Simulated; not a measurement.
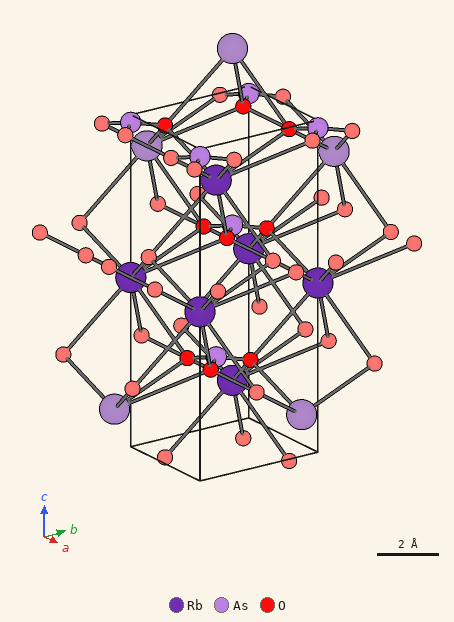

Figure 1. The structure as given in the input (ball-and-stick view of the cell 3 times as large as that of the calculation, set on its symmetry axes, seen slightly off an axis; neighbours outside the cell are drawn fainter).

## RbAsO3: single-point calculation

RbAsO3 (5 atoms in the cell), computed with DFT r2SCAN, scalar-relativistic, plane waves, PAW, no spin polarisation.

The structure was made by swapping elements on the sites of another compound; it need not be a known phase. It belongs to a series of runs on one base structure; here: N replaced by As, lengths x 1.059, a random strain and shift of atoms within the space group. Figures and captions count atoms from 1; the log counts them from 0 in places.

**Input file**
```yaml
crystal:
  lattice:
    - [3.1107188513, 1.7959743662, 3.7074436565]
    - [-3.1107188513, 1.7959743662, 3.7074436565]
    - [0.0, -3.5919487324, 3.7074436565]
  atoms:
    - { symbol: Rb, position: [0.509777236, 0.509777236, 0.509777236] }
    - { symbol: As, position: [0.9772556654, 0.9772556654, 0.9772556654] }
    - { symbol: O, position: [0.0723110519, 0.7354459949, 0.0723110519] }
    - { symbol: O, position: [0.7354459949, 0.0723110519, 0.0723110519] }
    - { symbol: O, position: [0.0723110519, 0.0723110519, 0.7354459949] }
basis:
  ecutwfc: 500
kpoints:
  mp_grid: { grid: [6, 6, 6] }
hamiltonian:
  xc: r2scan
scf:
  occupations: { method: gaussian, width: 0.1 }
output:
  forces: true
  stress: true
  eigenvalues: true
```

Hardware: 1 thread of Arm Neoverse V2, 128 GiB of memory available, shared host.

Run as:
```bash
dft run input.yaml --threads 1 --pin off --max-ram 2560MiB --backend cpu --events-out ev --progress --plain --runs-dir out
```

**Output**
```
Engine: dft, aarch64-unknown-linux-gnu
Pseudopotentials: kind: paw
Pseudopotential: Rb, paw, valence charge 9, recommended cutoff 500 eV (meta_gga), Rb.paw
Pseudopotential: As, paw, valence charge 15, recommended cutoff 500 eV (meta_gga), As.paw
Pseudopotential: O, paw, valence charge 6, recommended cutoff 500 eV (meta_gga), O.paw
Functional definition: r2SCAN
  parameter k0 = 0.174
  parameter k1 = 0.065
  parameter a1 = 4.9479
  exchange = r2scan_x(k0 = k0, k1 = k1, a1 = a1)
  correlation = r2scan_c
Crystal: 5 atoms, lattice volume = 124.276 Å³
Basis set: ecut = 500 eV, 3151 PW (Γ), exchange–correlation on 160×160×160 points (64 copies of the dense FFT grid, shifted against one another)
Bands: 26, of which v1, the nominal top of the filled ones, is band 21 counted from 1 (20 counted from 0)
Symmetry: 6 space group operations
Space group: R3m (ITA 160), of the structure as read, at distance tolerance 5.0e-5 Å
k-points: 32 of 216 (time reversal used)
Non-local potential: Rb, projectors of the file, l = 0: 3, l = 1: 2, l = 2: 2
Non-local potential: As, projectors of the file, l = 0: 2, l = 1: 2, l = 2: 3, l = 3: 1
Non-local potential: O, projectors of the file, l = 0: 2, l = 1: 2, l = 2: 1
PAW form: soft (Blöchl's): semilocal exchange-correlation on the pseudo side does not see the compensation charge
PAW frozen core: Rb, regenerated for the run's functional (the file was generated under x = pbe(κ = 0.804, μ = 0.2195149727645171), c = pbe(β = 0.06672455060314922))
PAW frozen core: As, regenerated for the run's functional (the file was generated under x = pbe(κ = 0.804, μ = 0.2195149727645171), c = pbe(β = 0.06672455060314922))
PAW frozen core: O, regenerated for the run's functional (the file was generated under x = pbe(κ = 0.804, μ = 0.2195149727645171), c = pbe(β = 0.06672455060314922))
PAW one-centre angular grid: Rb, 302 points (default); XC on 160 Gauss nodes
PAW one-centre angular grid: As, 590 points (default); XC on 160 Gauss nodes
PAW one-centre angular grid: O, 302 points (default); XC on 160 Gauss nodes
Initial density: superposition of atomic densities (neutral atoms: chi_scale 0, normalization atom), corrected by the library's trained network
Initial wavefunctions: pseudopotential atomic-orbital guess
Functional: x = r2scan, c = r2scan; τ floored in thin density (d = 2e-4 eV/Å³)
SCF iter   1: F=—  HF=-9817.455638 eV  |F-HF|=—  |Δ(HF+E_count)|=         —  Δρ=1.62e-2  dr2=2.30e-1  dr2_τ=1.43e0  ethr=1.77e-3  ⟨swp⟩=6.4  Hψ=4260  notcnv=0
preconditioner: auto → Resta (q_TF=auto, 2.277 Å⁻¹)  ε∞=2.4  [insulator: Δε(μ)=4.704 eV  Ē_g=14.737 eV  σ=0.100 eV  W_gap=1.00  n_scr=20 (ndim 8)  ℏωp=17.6 eV  f_vac=0.366  D(μ)=0.00/eV (n_scr^D=0)  ε∞_Penn≈2.4]
SCF iter   2: F=—  HF=-9817.548658 eV  |F-HF|=—  |Δ(HF+E_count)|=   9.30e-2  Δρ=7.24e-3  dr2=2.75e-2  dr2_τ=5.67e-3  ethr=5.48e-4  ⟨swp⟩=3.0  Hψ=1959  notcnv=0  defer=32
SCF iter   3: F=—  HF=-9817.587323 eV  |F-HF|=—  |Δ(HF+E_count)|=   3.87e-2  Δρ=3.03e-3  dr2=7.15e-3  dr2_τ=4.81e-4  ethr=6.54e-5  ⟨swp⟩=3.0  Hψ=1596  notcnv=0
automatic band count: iteration 3 solves 25 bands in place of 26: the levels show a gap, and the empty bands left out lie too high to hold charge; the band table lists the bands solved (type scf.n_extra_bands for more)
SCF iter   4: F=—  HF=-9817.593826 eV  |F-HF|=—  |Δ(HF+E_count)|=   6.50e-3  Δρ=3.77e-4  dr2=2.57e-4  dr2_τ=1.14e-5  ethr=1.70e-5  ⟨swp⟩=2.3  Hψ=1368  notcnv=0
SCF iter   5: F=—  HF=-9817.594307 eV  |F-HF|=—  |Δ(HF+E_count)|=   4.81e-4  Δρ=1.29e-4  dr2=3.06e-5  dr2_τ=1.94e-6  ethr=6.11e-7  ⟨swp⟩=2.0  Hψ=1420  notcnv=0
SCF iter   6: F=—  HF=-9817.594367 eV  |F-HF|=—  |Δ(HF+E_count)|=   5.99e-5  Δρ=6.67e-5  dr2=4.61e-6  dr2_τ=4.82e-7  ethr=7.30e-8  ⟨swp⟩=2.0  Hψ=1472  notcnv=0
SCF iter   7: F=—  HF=-9817.594365 eV  |F-HF|=—  |Δ(HF+E_count)|=   1.57e-6  Δρ=1.41e-5  dr2=2.34e-7  dr2_τ=2.02e-8  ethr=1.10e-8  ⟨swp⟩=2.0  Hψ=1472  notcnv=0
SCF iter   8: F=-9817.594366 eV  HF=-9817.594366 eV  |F-HF|=4.35e-8  |Δ(HF+E_count)|=   5.09e-7  Δρ=3.19e-6  dr2=1.66e-8  dr2_τ=9.34e-10  ethr=2.38e-10  ⟨swp⟩=7.9  Hψ=3895  notcnv=0
SCF 1 converged in 8 iterations: F = -9817.594366 eV  dr2 = 1.66e-8
  greatest PAW one-centre occupation: 1.000 electrons in one spin orbital (limit 2), on the As atom at site 1 (counted from 0), in its partial waves of l = 2
```

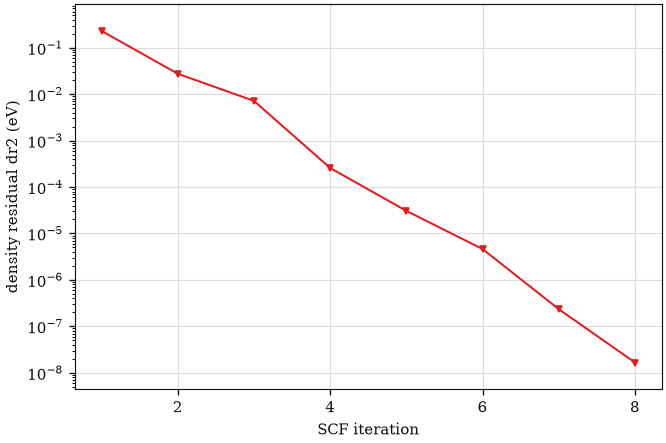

Figure 2. Convergence of the self-consistent field: density residual dr2 against the SCF iteration. The residual falls at every step.

```
SCF converged after 8 iterations
Free energy (F): -9817.594366 eV
Harris-Foulkes:  -9817.594366 eV  (|F-HF|=4.35e-8)
Internal energy: -9817.594366 eV  (E = F + TS)
E sigma→0 (E₀):  -9817.594366 eV
Fermi energy:    2.595012 eV
--- Per-component energies (eV) ---
  E_band       = -614.630488
  E_kinetic    = 874.303940
  E_local      = -6646.520323  (includes V_loc(G=0)·N_el)
  E_nonlocal   = -324.311318
  E_hartree    = 2985.056635
  E_xc         = -426.139925
  E_vxc        = -565.666035  (∫ρ·V_xc dr)
  E_paw        = -4986.874024  (= ΣΔE_a)
  E_vpaw       = 41.059548  (= ΣTr[D̂ρ^β])
  E_aug_tail   = 0.003411  (compensation charges beyond the density's cutoff)
  E_vtau       = 36.387384  (kinetic-family band-sum trace: ∫τ·v_τ [+ j·A + Jᵃ·Aᵃ] dr)
  E_ewald      = -1291.412603
  E_core_change = -1.700158  (= ΣΔE_core)
  E_smearing   = -0.000000  (= −TS)
  E_closure    = -0.000000  (closes the sum)
  Σ components = -9817.594366   (vs F -9817.594366, Δ=0.00e0)
--- Forces (eV/Å), atoms counted from 1 ---
  atom   1  Rb    -0.00000000     0.00000000    -0.19356130
  atom   2  As     0.00000000    -0.00000000    27.15339624
  atom   3  O     61.49538533   -35.50437727    -8.98662823
  atom   4  O    -61.49538533   -35.50437727    -8.98662823
  atom   5  O     -0.00000000    71.00875455    -8.98662823
  max |Σ_I F_I| component: 4.98e-5 eV/Å
--- Stress (GPa, compression-positive) ---
      164.157402       0.000000       0.000000
       -0.000000     164.157402      -0.000000
        0.000000      -0.000000       3.814037
  P = ⅓ Tr σ = 110.7096 GPa (1107.096 kbar)
--- Band table (eV; the first three rows and the last of 32) ---
  k-point 0: bands = ["-36.2319", "-36.2319", "-35.3829", "-34.4720", "-34.4720", "-25.0928", "-23.3721", "-18.2851", "-18.2851", "-8.5884", "-8.5884", "-8.5661", "-5.7698", "-4.5402", "-3.8316", "-3.8316", "-1.3016", "-1.3016", "0.2066", "0.4181", "0.4181", "4.7703", "8.1714", "8.9530", "8.9530"]
  k-point 1: bands = ["-36.2319", "-36.2319", "-35.3829", "-34.4720", "-34.4720", "-25.0920", "-23.3722", "-18.2871", "-18.2850", "-8.5964", "-8.5898", "-8.5693", "-5.7884", "-4.5028", "-3.8227", "-3.8199", "-1.2968", "-1.2801", "0.1921", "0.3225", "0.3956", "5.0153", "8.0658", "9.0409", "9.1002"]
  k-point 2: bands = ["-36.2319", "-36.2318", "-35.3829", "-34.4720", "-34.4720", "-25.0905", "-23.3724", "-18.2910", "-18.2847", "-8.6148", "-8.5924", "-8.5727", "-5.8242", "-4.4276", "-3.8043", "-3.7962", "-1.2868", "-1.2373", "0.1425", "0.1596", "0.3544", "5.6066", "7.7181", "9.2272", "9.4501"]
  k-point 31: bands = ["-36.2318", "-36.2318", "-35.3828", "-34.4720", "-34.4720", "-25.0881", "-23.3676", "-18.2917", "-18.2917", "-8.6250", "-8.6224", "-8.6224", "-5.9713", "-4.4674", "-3.7634", "-3.7634", "-1.1928", "-1.1928", "0.2337", "0.3178", "0.3178", "7.4985", "7.9756", "9.1967", "9.5193"]
```

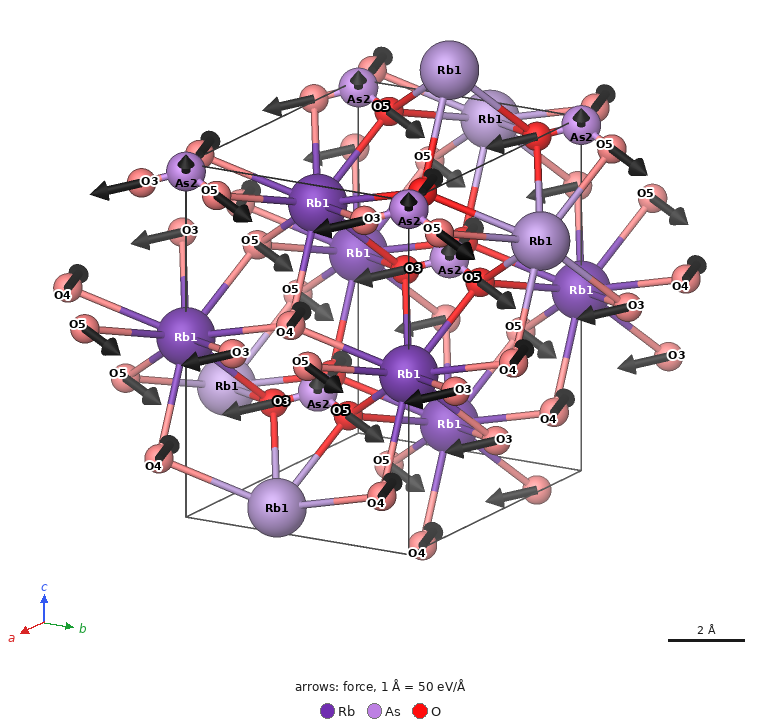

Figure 3. Forces on the atoms as black arrows (ball-and-stick view of the cell 3 times as large as that of the calculation, set on its symmetry axes, seen at an oblique angle; neighbours outside the cell are drawn fainter; atoms are numbered from 1 in the order of the input); the smallest are left out. The largest act on all 3 O atoms (71.58 eV/Å); As2 (27.15 eV/Å). The geometry is not a stationary point of this energy.

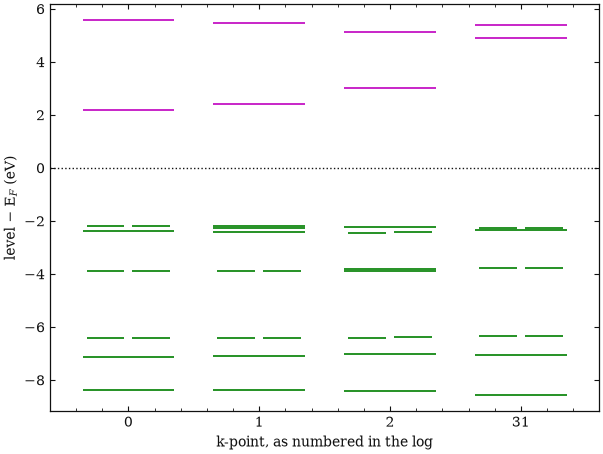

Figure 4. Kohn–Sham levels near the Fermi level (dotted) at the few k-points that the log prints; levels within 0.02 eV of each other stand side by side. Among these points the highest filled and lowest empty levels are 4.35 eV apart, which is the gap on the mesh.

**Results in brief**

- outcome: converged
- space group (tolerance 0.01 Å): R3m (160)
- electrons treated: 42
- free energy: −9817.5944 eV
- Fermi energy: 2.595 eV
- gap on the k-point mesh: 4.35 eV
- pressure: 110.71 GPa
- largest force (length of the vector): 71.575 eV/Å
- wall time: 23 s
- peak memory: 0.68 GiB
